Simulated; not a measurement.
**Y3Ge5 (Fdd2) as a reference phase**

A reference phase for chemical potentials: Y3Ge5 (Fdd2).

Main program and level: unnamed code; plane-wave PAW DFT, PBEsol; relaxation of a reference phase for chemical potentials; PAW set soft_1.

## 1. The starting structure

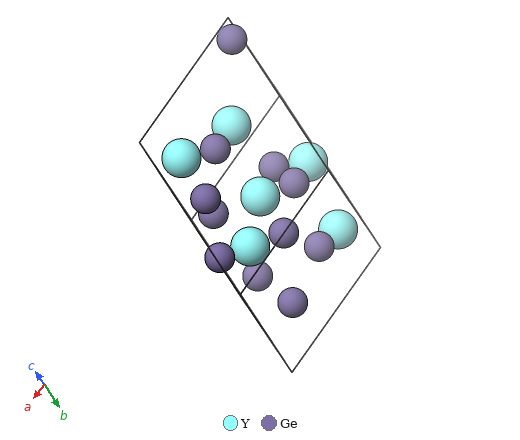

The cell as given, slightly off an axis (yttrium light teal, germanium purple). Some periodic images of atoms are drawn too.

Structure file:

```
Y Ge
1.0
     0.00000    8.68458    6.86991
     2.88442    0.00000    6.86991
     2.88442    8.68458    0.00000
Y Ge
6 10
Direct
  0.75402 0.75402 0.74598
  0.50402 0.50402 0.49597
  0.81557 0.17768 0.85020
  0.17768 0.81557 0.15655
  0.09345 0.39980 0.07232
  0.39980 0.09345 0.43443
  0.97394 0.72346 0.89689
  0.72346 0.97394 0.40571
  0.84429 0.35311 0.52654
  0.35311 0.84429 0.27606
  0.82941 0.50624 0.99589
  0.50624 0.82941 0.66846
  0.06157 0.06157 0.93843
  0.31157 0.31157 0.18843
  0.25411 0.58154 0.42059
  0.58154 0.25411 0.74376
```

## 2. Reference phase

Lattice and positions are set free, within the symmetry that the program keeps.

File pbesol/input.yaml:

```yaml
crystal:
  lattice:
    - [0.0, 8.6845776, 6.8699144]
    - [2.8844222, 0.0, 6.8699144]
    - [2.8844222, 8.6845776, 0.0]
  atoms:
    - { symbol: "Y", position: [0.754025, 0.754025, 0.745975] }
    - { symbol: "Y", position: [0.504025, 0.504025, 0.495975] }
    - { symbol: "Y", position: [0.8155683, 0.17768493, 0.85019545] }
    - { symbol: "Y", position: [0.17768493, 0.8155683, 0.15655132] }
    - { symbol: "Y", position: [0.09344868, 0.39980455, 0.07231507] }
    - { symbol: "Y", position: [0.39980455, 0.09344868, 0.4344317] }
    - { symbol: Ge, position: [0.97394138, 0.72345716, 0.89689128] }
    - { symbol: Ge, position: [0.72345716, 0.97394138, 0.40571018] }
    - { symbol: Ge, position: [0.84428982, 0.35310872, 0.52654284] }
    - { symbol: Ge, position: [0.35310872, 0.84428982, 0.27605862] }
    - { symbol: Ge, position: [0.82940595, 0.50623874, 0.99589077] }
    - { symbol: Ge, position: [0.50623874, 0.82940595, 0.66846454] }
    - { symbol: Ge, position: [0.06157154, 0.06157154, 0.93842846] }
    - { symbol: Ge, position: [0.31157154, 0.31157154, 0.18842846] }
    - { symbol: Ge, position: [0.25410923, 0.58153546, 0.42059405] }
    - { symbol: Ge, position: [0.58153546, 0.25410923, 0.74376126] }
basis:
  ecutwfc: 420
  xc_grid: 2
hamiltonian:
  xc: pbesol
  pseudopotentials: { kind: paw, paw: { folder: soft_1 }, xc_functional: pbe }
kpoints:
  mp_grid: { grid: [8, 8, 8] }
scf:
  occupations: { method: fermi_dirac, width: 0.05 }
  max_iter: 150
output:
  forces: true
  stress: true
relax:
  f_tol: 0.01
  max_steps: 60
  cell: {}
checkpoint:
  write: "../pbesol.run"
  compress: false
  write_wavefunctions: false
  write_every: 100000
```

The run is started by

```sh
$ dft run input.yaml --threads 4 --pin off --max-ram 6594MiB --backend cpu --events-out ev --progress --plain --runs-dir out
```

Numbers of over 12 decimals in the logs are rounded to 6 here.

The log of the run:

```text
[... repeated set-up lines and file paths are left out, and long positions are rounded to six places ...]
Engine: dft, aarch64-unknown-linux-gnu
Pseudopotentials: kind: paw
Pseudopotential: Y, paw, valence charge 11, recommended cutoff 420 eV (normal), soft_1/Y.paw
Pseudopotential: Ge, paw, valence charge 14, recommended cutoff 420 eV (normal), soft_1/Ge.paw
Functional definition: PBEsol
  exchange = pbesol_x
  correlation = pbesol_c
Crystal: 16 atoms, lattice volume = 344.183 Å³
Basis set: ecut = 420 eV, 6763 PW (Γ), exchange–correlation on 150×100×128 points (8 copies of the dense FFT grid, shifted against one another)
Bands: 124, of which v1, the nominal top of the filled ones, is band 103 counted from 1 (102 counted from 0)
Symmetry: 4 space group operations
Space group: Fdd2 (ITA 43), of the structure as read, at distance tolerance 7.0e-5 Å
k-points: 95 of 512 (time reversal used)
Non-local potential: Y, projectors of the file, l = 0: 3, l = 1: 2, l = 2: 2, l = 3: 1
Non-local potential: Ge, projectors of the file, l = 0: 2, l = 1: 2, l = 2: 3, l = 3: 1
PAW form: soft (Blöchl's): semilocal exchange-correlation on the pseudo side does not see the compensation charge
PAW frozen core: Y, regenerated for the run's functional, and the local potential with it (the file was generated under x = pbe(κ = 0.804, μ = 0.219515), c = pbe(β = 0.066725))
PAW frozen core: Ge, regenerated for the run's functional, and the local potential with it (the file was generated under x = pbe(κ = 0.804, μ = 0.219515), c = pbe(β = 0.066725))
PAW one-centre angular grid: Y, 590 points (default); XC on 64 Gauss nodes
PAW one-centre angular grid: Ge, 590 points (default); XC on 64 Gauss nodes
Initial density: superposition of atomic densities (chi_scale 0.1, normalization cell, long waves kept (reshape's long-wave potential 0.00 eV rms))
Initial wavefunctions: pseudopotential atomic-orbital guess
Functional: x = pbesol(κ = 0.804, μ = 0.123457), c = pbesol(β = 0.046)
SCF iter   1: F=—  HF=-65320.775758 eV  |F-HF|=—  |Δ(HF+E_count)|=         —  Δρ=3.68e-2  dr2=7.74e0  ethr=3.10e-3  ⟨swp⟩=5.9  Hψ=49027  notcnv=0  defer=57
preconditioner: auto → Kerker (q_TF=auto, 2.505 Å⁻¹)  [metal: Δε(μ)=0.014 eV  Ē_g=19.058 eV  σ=0.050 eV  W_gap=0.07  n_scr=88 (ndim 8)  ℏωp=27.9 eV  f_vac=0.000  D(μ)=6.09/eV (n_scr^D=38)]
SCF iter   2: F=—  HF=-65318.941776 eV  |F-HF|=—  |Δ(HF+E_count)|=    1.83e0  Δρ=1.94e-2  dr2=1.89e0  ethr=3.10e-3  ⟨swp⟩=2.9  Hψ=24220  notcnv=0  defer=1021
SCF iter   3: F=—  HF=-65318.460618 eV  |F-HF|=—  |Δ(HF+E_count)|=   4.81e-1  Δρ=7.62e-3  dr2=2.62e-1  ethr=9.19e-4  ⟨swp⟩=4.0  Hψ=21753  notcnv=0  defer=1021
SCF iter   4: F=—  HF=-65318.381463 eV  |F-HF|=—  |Δ(HF+E_count)|=   7.92e-2  Δρ=1.88e-3  dr2=1.55e-2  ethr=1.27e-4  ⟨swp⟩=3.0  Hψ=21710  notcnv=0  defer=1026
SCF iter   5: F=—  HF=-65318.381724 eV  |F-HF|=—  |Δ(HF+E_count)|=   2.61e-4  Δρ=4.97e-4  dr2=1.06e-3  ethr=7.52e-6  ⟨swp⟩=3.0  Hψ=22477  notcnv=0  defer=1022
SCF iter   6: F=—  HF=-65318.381463 eV  |F-HF|=—  |Δ(HF+E_count)|=   2.62e-4  Δρ=1.20e-4  dr2=7.58e-5  ethr=5.17e-7  ⟨swp⟩=2.0  Hψ=19324  notcnv=0  defer=1022
SCF iter   7: F=—  HF=-65318.381558 eV  |F-HF|=—  |Δ(HF+E_count)|=   9.49e-5  Δρ=6.44e-5  dr2=1.95e-5  ethr=3.68e-8  ⟨swp⟩=2.0  Hψ=20938  notcnv=0  defer=1022
SCF iter   8: F=—  HF=-65318.381541 eV  |F-HF|=—  |Δ(HF+E_count)|=   1.67e-5  Δρ=2.47e-5  dr2=3.39e-6  ethr=9.45e-9  ⟨swp⟩=2.0  Hψ=20000  notcnv=0  defer=1022
SCF iter   9: F=—  HF=-65318.381540 eV  |F-HF|=—  |Δ(HF+E_count)|=   8.75e-7  Δρ=6.69e-6  dr2=2.90e-7  ethr=1.64e-9  ⟨swp⟩=2.0  Hψ=20003  notcnv=0  defer=1022
SCF iter  10: F=-65318.381540 eV  HF=-65318.381540 eV  |F-HF|=4.24e-9  |Δ(HF+E_count)|=   5.55e-8  Δρ=1.10e-6  dr2=7.25e-9  ethr=4.85e-11  ⟨swp⟩=4.0  Hψ=34403  notcnv=0
SCF 1 converged in 10 iterations: F = -65318.381540 eV  dr2 = 7.25e-9
  greatest PAW one-centre occupation: 0.998 electrons in one spin orbital (limit 2), on the Ge atom at site 8 (counted from 0), in its partial waves of l = 2
relax step   1: F+E_penalty+E_count = -65318.38153992 eV  Δ(F+E_penalty+E_count) = +0.000e0 eV  max|allowed force component| = 1.807e-1 eV/Å  Δτ_max = 0.0000 Å  P = -2.444 GPa  Ω = 344.183 Å³  (10 SCF iters, dr2 threshold 1.00e-7 eV, accepted)
[... the SCF cycles and remarks between the steps are left out from here to the last step ...]
relax step   2: F+E_penalty+E_count = -65318.30816928 eV  Δ(F+E_penalty+E_count) = +7.337e-2 eV  max|allowed force component| = 1.614e-1 eV/Å  Δτ_max = 0.1003 Å  P = +3.799 GPa  Ω = 318.627 Å³  energy of the carried Pulay correction = +3.270e-3 eV  (7 SCF iters, dr2 threshold 1.60e-6 eV, rejected (line search))
relax step   3: F+E_penalty+E_count = -65318.49703356 eV  Δ(F+E_penalty+E_count) = -1.155e-1 eV  max|allowed force component| = 7.417e-2 eV/Å  Δτ_max = 0.0501 Å  P = -0.175 GPa  Ω = 333.451 Å³  energy of the carried Pulay correction = +1.343e-3 eV  (11 SCF iters, accepted)
relax step   4: F+E_penalty+E_count = -65318.50153437 eV  Δ(F+E_penalty+E_count) = -4.501e-3 eV  max|allowed force component| = 3.279e-2 eV/Å  Δτ_max = 0.0599 Å  P = -0.091 GPa  Ω = 332.707 Å³  energy of the carried Pulay correction = +1.438e-3 eV  (7 SCF iters, dr2 threshold 3.44e-7 eV, accepted)
relax step   5: F+E_penalty+E_count = -65318.50295467 eV  Δ(F+E_penalty+E_count) = -1.420e-3 eV  max|allowed force component| = 1.972e-2 eV/Å  Δτ_max = 0.0116 Å  P = +0.037 GPa  Ω = 332.334 Å³  energy of the carried Pulay correction = +1.486e-3 eV  (6 SCF iters, dr2 threshold 2.12e-7 eV, accepted)
relax step   6: F+E_penalty+E_count = -65318.50323997 eV  Δ(F+E_penalty+E_count) = -2.853e-4 eV  max|allowed force component| = 5.619e-3 eV/Å  Δτ_max = 0.0060 Å  P = -0.003 GPa  Ω = 332.463 Å³  energy of the carried Pulay correction = +1.469e-3 eV  (6 SCF iters, dr2 threshold 2.43e-8 eV, accepted)
Initial wavefunctions: pseudopotential atomic-orbital guess (no wavefunctions were taken with the density)
iter 1 solved again at ethr=1.45e-8 eV; its pass at ethr=3.10e-3 eV (dr2=2.99e-5 eV) is discarded
SCF iter   1: F=—  HF=-65318.501713 eV  |F-HF|=—  |Δ(HF+E_count)|=         —  Δρ=1.66e-5  dr2=2.05e-7  ethr=1.45e-8  ⟨swp⟩=3.2  Hψ=84463  notcnv=0
SCF iter   2: F=—  HF=-65318.501819 eV  |F-HF|=—  |Δ(HF+E_count)|=   1.06e-4  Δρ=1.28e-5  dr2=2.43e-7  ethr=9.97e-11  ⟨swp⟩=2.0  Hψ=21051  notcnv=0
SCF iter   3: F=—  HF=-65318.501819 eV  |F-HF|=—  |Δ(HF+E_count)|=   3.72e-8  Δρ=5.39e-6  dr2=4.62e-8  ethr=9.97e-11  ⟨swp⟩=3.0  Hψ=21628  notcnv=0
SCF iter   4: F=—  HF=-65318.501819 eV  |F-HF|=—  |Δ(HF+E_count)|=   1.99e-8  Δρ=6.92e-7  dr2=1.53e-9  ethr=2.24e-11  ⟨swp⟩=3.0  Hψ=22954  notcnv=0
SCF iter   5: F=-65318.501819 eV  HF=-65318.501819 eV  |F-HF|=8.73e-11  |Δ(HF+E_count)|=   1.31e-9  Δρ=1.41e-7  dr2=1.21e-10  ethr=1.00e-12  ⟨swp⟩=3.0  Hψ=43235  notcnv=0
SCF 7 converged in 5 iterations: F = -65318.501819 eV  dr2 = 1.21e-10
relax step   7: F+E_penalty+E_count = -65318.50181876 eV  Δ(F+E_penalty+E_count) = +1.421e-3 eV  max|allowed force component| = 5.657e-3 eV/Å  Δτ_max = 0.0000 Å  P = -0.004 GPa  Ω = 332.463 Å³  stress off target by 5.73e-3 GPa  SCF on the basis re-selected at this cell (its energy is not comparable with the rows above)  (5 SCF iters)
basis re-selected at this cell: Δ(F+E_penalty+E_count) = +1.421e-3 eV, ΔP = -0.001 GPa vs the last step (what re-selecting the basis moved, of the pressure what is left beyond the Pulay correction that the steps carried, after the strain that the cell walked [...]
SCF converged after 5 iterations
Free energy (F): -65318.501819 eV
Harris-Foulkes:  -65318.501819 eV  (|F-HF|=8.73e-11)
Internal energy: -65318.453094 eV  (E = F + TS)
E sigma→0 (E₀):  -65318.477456 eV
Entropy (-TS):   -0.048725 eV (-3.045 meV/atom)
Fermi energy:    11.871378 eV
--- Per-component energies (eV) ---
  E_band       = -1558.014764
  E_kinetic    = 2844.228140
  E_local      = -23657.646532  (includes V_loc(G=0)·N_el)
  E_nonlocal   = 2351.365929
  E_hartree    = 10969.603753
  E_xc         = -1791.100276
  E_vxc        = -1902.895712  (∫ρ·V_xc dr)
  E_paw        = -36294.717135  (= ΣΔE_a)
  E_vpaw       = -3132.274909  (= ΣTr[D̂ρ^β])
  E_aug_tail   = 0.000278  (compensation charges beyond the density's cutoff)
  E_ewald      = -19750.259269
  E_core_change = 10.072018  (= ΣΔE_core)
  E_smearing   = -0.048725  (= −TS)
  E_closure    = -0.000000  (closes the sum)
  Σ components = -65318.501819   (vs F -65318.501819, Δ=0.00e0)
--- Forces (eV/Å), atoms counted from 1 ---
  atom   1  Y      0.00000000    -0.00000000    -0.00565679
  atom   2  Y      0.00000000     0.00000000    -0.00565679
  atom   3  Y      0.00083269    -0.00175760     0.00056500
  atom   4  Y     -0.00083269     0.00175760     0.00056500
  atom   5  Y     -0.00083269    -0.00175760     0.00056500
  atom   6  Y      0.00083269     0.00175760     0.00056500
  atom   7  Ge     0.00215628    -0.00113636     0.00031628
  atom   8  Ge    -0.00215628     0.00113636     0.00031628
  atom   9  Ge    -0.00215628    -0.00113636     0.00031628
  atom  10  Ge     0.00215628     0.00113636     0.00031628
  atom  11  Ge    -0.00035125     0.00131153     0.00089019
  atom  12  Ge     0.00035125    -0.00131153     0.00089019
  atom  13  Ge    -0.00000000     0.00000000     0.00211433
  atom  14  Ge     0.00000000    -0.00000000     0.00211433
  atom  15  Ge    -0.00035125    -0.00131153     0.00089019
  atom  16  Ge     0.00035125     0.00131153     0.00089019
  max |Σ_I F_I| component: 9.52e-7 eV/Å
--- Stress (GPa, compression-positive) ---
       -0.002387       0.000000      -0.000000
        0.000000      -0.005734      -0.000000
       -0.000000      -0.000000      -0.002407
  P = ⅓ Tr σ = -0.0035 GPa (-0.035 kbar)
--- Relaxed structure (6 steps of the walk, 5 accepted, 1 SCFs on fresh bases) ---
  F+E_penalty+E_count = -65318.50181876 eV   max|allowed force component| = 5.657e-3 eV/Å   (the final SCF, on the basis selected at the relaxed cell)
  cell:  # Å, volume = 332.4628 Å³
    - [1.2160803936671087e-17, 8.566110, 6.806609]
    - [2.851009, 4.038986633590732e-18, 6.806609]
    - [2.851009, 8.566110, 0]
  atoms:
    - { symbol: Y, position: [0.755030, 0.755030, 0.744970] }
    - { symbol: Y, position: [0.505030, 0.505030, 0.494970] }
    - { symbol: Y, position: [0.815174, 0.180099, 0.848003] }
    - { symbol: Y, position: [0.180099, 0.815174, 0.156724] }
    - { symbol: Y, position: [0.093276, 0.401997, 0.069901] }
    - { symbol: Y, position: [0.401997, 0.093276, 0.434826] }
    - { symbol: Ge, position: [0.976331, 0.725760, 0.893105] }
    - { symbol: Ge, position: [0.725760, 0.976331, 0.404804] }
    - { symbol: Ge, position: [0.845196, 0.356895, 0.524240] }
    - { symbol: Ge, position: [0.356895, 0.845196, 0.273669] }
    - { symbol: Ge, position: [0.832352, 0.503096, 0.994080] }
    - { symbol: Ge, position: [0.503096, 0.832352, 0.670472] }
    - { symbol: Ge, position: [0.054052, 0.054052, 0.945948] }
    - { symbol: Ge, position: [0.304052, 0.304052, 0.195948] }
    - { symbol: Ge, position: [0.255920, 0.579528, 0.417648] }
    - { symbol: Ge, position: [0.579528, 0.255920, 0.746904] }
```

Run time: 16 min. Hardware: 4 threads of Arm Neoverse V1, shared host; peak memory 3 GiB; 65 min of CPU time.

Step by step:

```csv
step,energy less that of the first step (eV),largest force component (eV/Å),pressure (GPa),volume (Å³)
1,0.0000,0.1807,-2.44,344.18
2,0.0734,0.1614,3.80,318.63
3,-0.1155,0.0742,-0.17,333.45
4,-0.1200,0.0328,-0.09,332.71
5,-0.1214,0.0197,0.04,332.33
6,-0.1217,0.0056,0.00,332.46
7*,-0.1203,0.0057,0.00,332.46
```

Relaxation steps marked * repeat the geometry before them on a plane-wave basis chosen anew for their cell, so energy and pressure can jump there. Relaxation step 2 was tried and not accepted.

Forces are held to the 4 operations that the run works with; a distortion that breaks them can't arise in this run.

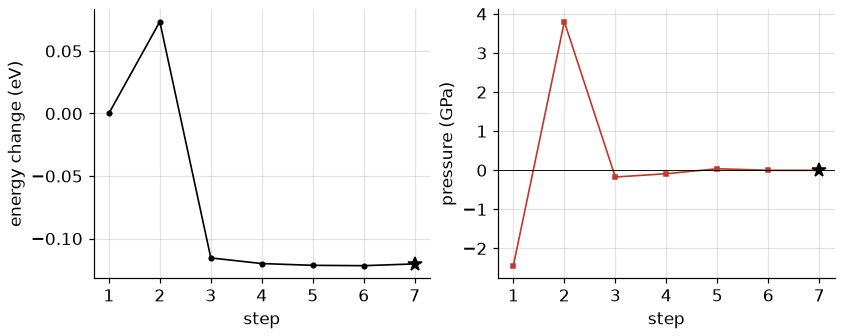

Energy and pressure along the relaxation. Stars mark steps on a basis chosen anew.

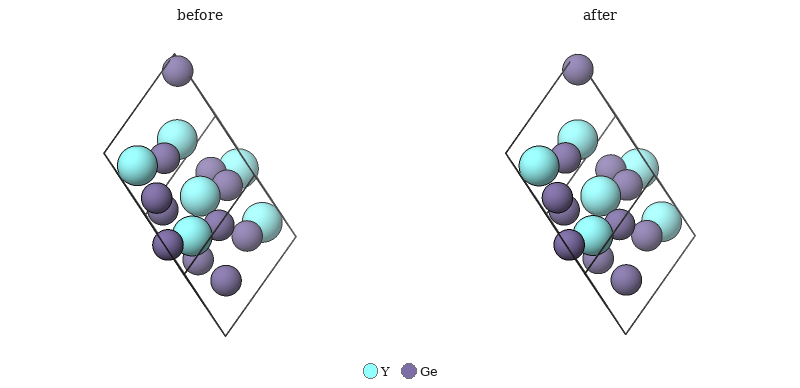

Before and after, at one scale.

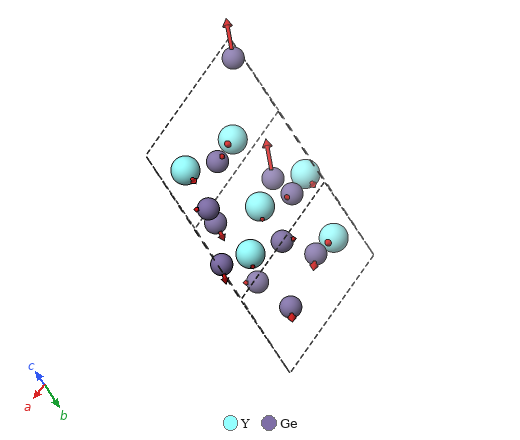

Displacements in the relaxation, exaggerated, measured against the changing cell; the longest in the cell stands for 0.10 Å. Some periodic images of atoms are drawn too.

```csv
"conventional cell, symmetrised",before,after,change
a (Å),5.769,5.702,-1.2 %
b (Å),17.369,17.132,-1.4 %
c (Å),13.740,13.613,-0.9 %
volume (Å³/atom),21.51,20.78,-3.4 %
```

The atoms that moved most (Å, as changes of fractional coordinates times the final cell):

```
atom      dx      dy      dz  length
Ge13   0.000   0.000  -0.102   0.102
Ge14   0.000   0.000  -0.102   0.102
 Ge8   0.004   0.012   0.032   0.034
 Ge7  -0.004  -0.012   0.032   0.034
Ge10  -0.004   0.012   0.032   0.034
 Ge9   0.004  -0.012   0.032   0.034
  Y3   0.001  -0.022   0.014   0.026
  Y4  -0.001   0.022   0.014   0.026
```

The relaxed structure:

```xyz
16
Lattice="0.0000 8.5661 6.8066 2.8510 0.0000 6.8066 2.8510 8.5661 0.0000" Properties=species:S:1:pos:R:3 pbc="T T T"
Y     4.2765   12.8492   10.2784
Y     2.8510    8.5661    6.8751
Y     2.9311   14.2470    6.7744
Y     2.7709    2.8853    6.7744
Y     1.3454    1.3978    3.3711
Y     1.5056    7.1683    3.3711
Ge    4.6154   16.0138   11.5855
Ge    3.9376    9.6845   11.5855
Ge    2.5121   11.7307    8.1822
Ge    3.1899    5.4015    8.1822
Ge    4.2685   15.6454    9.0899
Ge    4.2846   10.0529    9.0899
Ge    2.8510    8.5661    0.7358
Ge    1.4255    4.2831    4.1391
Ge    2.8430    5.7699    5.6866
Ge    2.8591   11.3624    5.6866
```

This step gave:

```yaml
energy_per_atom_on_the_program_s_zero: -4082.4048 eV
```

The relaxation ends with a largest force component of 0.0057 eV/Å and a pressure of 0.00 GPa.

## 3. Summary of results

| Property | Result |
| --- | --- |
| formation energy from Y (hcp) and Ge (diamond) | -0.806 eV/atom |
| volume per atom, start and end | 21.51 and 20.78 Å³ |
| cell vectors at the end, lengths | 10.941, 7.380, 9.028 Å |

The cell shrank by 3.4 % in volume. From the first step to the last the energy fell by 0.120 eV, across changes of basis, and the largest move was 0.10 Å (Ge13 and 1 other atom alike). The energy per atom is on the program's own zero and has a meaning only in differences between runs alike.

[Logs are printed without paths, hosts, clocks, repeated set-up lines and the standing remarks that a program may print on its own settings, such as how far it seeks lower states.]

[Elemental Th, Pa, Ac and Ra were run at their measured lattice, without relaxation.]

[Hosts, paths, dates, database ids (printed as entryN), source tags and the programs' standing remarks are cut or masked in the printed files.]
